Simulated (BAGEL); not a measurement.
**CS (carbon monosulfide) at HF/6-31G(d) (density fitting with qzvpp-jkfit, spherical functions)**

Aim: the vertical singlet–triplet gap of CS (carbon monosulfide) at HF/6-31G* (density fitting with qzvpp-jkfit, spherical functions), from 2 runs. 

Program for the calculation: BAGEL 1.2.2.

**The experiment to reproduce.**

NIST CCCBDB quotes, for the gas: dipole moment 1.98 D.

How close the calculation comes is told below.

## 1. The structure to begin with

CS: 2 atoms, total charge 0, spin state singlet. SMILES: `[C-]#[S+]`. The bond length is the measured one.

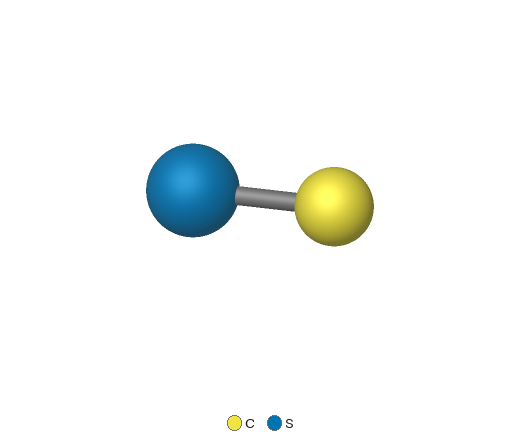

The structure, seen from a chosen angle (carbon yellow, sulfur blue).

## 2. A single-point energy at HF/6-31G(d) (density fitting with qzvpp-jkfit, spherical functions)

File hf.json:

```json
{ "bagel" : [

{
  "title" : "molecule",
  "basis" : "6-31gs.json",
  "df_basis" : "qzvpp-jkfit",
  "angstrom" : "true",
  "geometry" : [
    { "atom" : "C", "xyz" : [    0.000000,    0.000000,    0.000000 ] },
    { "atom" : "S", "xyz" : [    0.000000,    0.000000,    1.534941 ] }
  ]
},
{
  "title" : "hf"
},
{
  "title" : "print",
  "file" : "orbitals.molden",
  "orbitals" : "true"
}

]}
```

The basis set 6-31G* is read from a file made from the Basis Set Exchange's data (not shown).

Command:

```console
BAGEL_NUM_THREADS=1 BAGEL hf.json > hf.out
```

The program printed:

```text
* using 1 threads per process

  ===============================================================
  ===============================================================

  *** Geometry ***

  { "atom" : "C", "xyz" : [      0.000000,      0.000000,      0.000000 ] },
  { "atom" : "S", "xyz" : [      0.000000,      0.000000,      2.900618 ] },

  Number of auxiliary basis functions:      203

  Since a DF basis is specified, we compute 2- and 3-index integrals:
    o Being stored without compression. Storage requirement is 0.002 GB

  Number of basis functions:       32
  Number of electrons      :       22

    * METHOD: MOLECULE                             0.05

  *** RHF ***

  === Nuclear Repulsion ===
    33.0963940792

      * DIIS with orbital gradients will be used.

  === RHF iteration (6-31gs.json) ===
      0       -435.28746598          0.00807931           0.00
      1       -435.29960507          0.00335789           0.00
      2       -435.30153333          0.00225457           0.00
      3       -435.30233945          0.00051582           0.00
      4       -435.30242885          0.00015367           0.00
      5       -435.30243606          0.00003216           0.00
      6       -435.30243630          0.00000535           0.00
      7       -435.30243631          0.00000106           0.00
      8       -435.30243631          0.00000016           0.00
      9       -435.30243631          0.00000007           0.00
     10       -435.30243631          0.00000001           0.00
    * SCF iteration converged.

    * Permanent dipole moment:
           (   -0.000000,    -0.000000,    -0.495970) a.u.

    * METHOD: HF                                   0.09

    * METHOD: PRINT                                0.00

  ===============================================================
```

Wall time 0.3 s (1 thread of Arm Neoverse N1, shared host).

## 3. The triplet

File input.json:

```json
{ "bagel" : [

{
  "title" : "molecule",
  "basis" : "6-31gs.json",
  "df_basis" : "qzvpp-jkfit",
  "angstrom" : "true",
  "geometry" : [
    { "atom" : "C", "xyz" : [    0.000000,    0.000000,    0.000000 ] },
    { "atom" : "S", "xyz" : [    0.000000,    0.000000,    1.534941 ] }
  ]
},
{
  "title" : "uhf",
  "nopen" : 2
},
{
  "title" : "print",
  "file" : "orbitals.molden",
  "orbitals" : "true"
}

]}
```

The basis set 6-31G* is read from a file made from the Basis Set Exchange's data (not shown).

Command:

```console
BAGEL_NUM_THREADS=1 BAGEL input.json > input.out
```

The program printed:

```text
* using 1 threads per process

  ===============================================================
  ===============================================================

  *** Geometry ***

  { "atom" : "C", "xyz" : [      0.000000,      0.000000,      0.000000 ] },
  { "atom" : "S", "xyz" : [      0.000000,      0.000000,      2.900618 ] },

  Number of auxiliary basis functions:      203

  Since a DF basis is specified, we compute 2- and 3-index integrals:
    o Being stored without compression. Storage requirement is 0.002 GB

  Number of basis functions:       32
  Number of electrons      :       22

    * METHOD: MOLECULE                             0.05

  *** Open-shell HF ***

  === Nuclear Repulsion ===
    33.0963940792

      * DIIS with orbital gradients will be used.

  === UHF iteration (6-31gs.json) ===
      0       -435.15762097          0.01650463           0.01
      1       -435.19082208          0.00977251           0.01
      2       -435.20119681          0.00642047           0.01
      3       -435.20565875          0.00465104           0.01
      4       -435.21059217          0.00174508           0.01
      5       -435.21269508          0.00117279           0.01
      6       -435.21502984          0.00077076           0.01
      7       -435.21812582          0.00060701           0.01
      8       -435.21896620          0.00048473           0.01
      9       -435.21955532          0.00015107           0.01
     10       -435.21954767          0.00007009           0.01
     11       -435.21956727          0.00001828           0.01
     12       -435.21956610          0.00002764           0.01
     13       -435.21956748          0.00000440           0.01
     14       -435.21956749          0.00000163           0.01
     15       -435.21956749          0.00000054           0.01
     16       -435.21956749          0.00000015           0.01
     17       -435.21956750          0.00000008           0.01
     18       -435.21956750          0.00000006           0.01
     19       -435.21956750          0.00000003           0.01
     20       -435.21956750          0.00000001           0.01
     21       -435.21956750          0.00000001           0.01
    * SCF iteration converged.

    * S^2 (UHF) is 2.3703

    * Permanent dipole moment:
           (    0.000000,     0.000000,     0.277774) a.u.

    * METHOD: UHF                                  0.21

    * METHOD: PRINT                                0.01

  ===============================================================
```

Run time: 0.42 s. Hardware: 1 thread of Arm Neoverse N1, shared host.

## 4. Outcome

At HF/6-31G* (density fitting with qzvpp-jkfit, spherical functions):

| quantity | value |
| --- | --- |
| singlet: total energy | -435.30244 Eh |
| singlet: dipole moment | 1.26 D |
| singlet: HOMO energy | -12.53 eV |
| singlet: LUMO energy | 1.97 eV |
| singlet: HOMO–LUMO gap | 14.50 eV |
| triplet: total energy | -435.21957 Eh |
| triplet: dipole moment | 0.71 D |
| triplet: ⟨S²⟩ | 2.370 |
| vertical energy of the triplet above the singlet | 2.255 eV |

What this shows: At this shape the triplet lies 2.25 eV (52 kcal/mol) above the singlet. At HF/6-31G*: The measured dipole moment is 1.98 D (NIST CCCBDB); the computed value is 0.72 D (36 %) too low. ⟨S²⟩ (triplet) is 2.37 where a pure triplet has 2.00: the reference is spin-contaminated.
